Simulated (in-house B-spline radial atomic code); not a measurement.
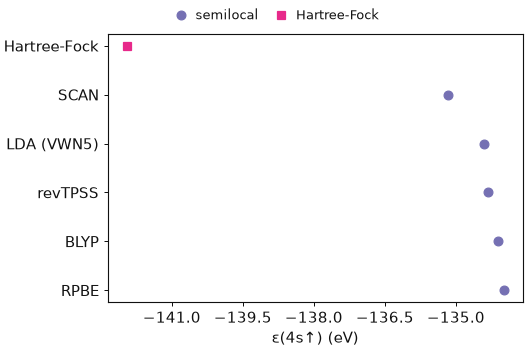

System: the Sr⁷⁺ ion, configuration [Ar] 3d10 4s2 4p1 (high spin). All runs are scalar-relativistic, spin-polarised and spherical, computed with an in-house B-spline radial code (spin-free X2C). Hartree-Fock is the average over the configuration. The plot shows the eigenvalue (eV) of the 4s up orbital by 6 methods.

Q: How much do the methods differ, and in which order?

A: The deepest is Hartree-Fock (−142.0) and the shallowest RPBE (−134.0), a spread of 7.97 eV. In order (eV): Hartree-Fock (−142.0), SCAN (−135.2), LDA (VWN5) (−134.4), revTPSS (−134.3), BLYP (−134.1), RPBE (−134.0). On the whole, exact exchange removes self-interaction and deepens occupied levels.

Cost: 6 timed runs behind this needed 0.16 to 0.43 s of wall time each (median 0.21 s), on one thread (processor not recorded).
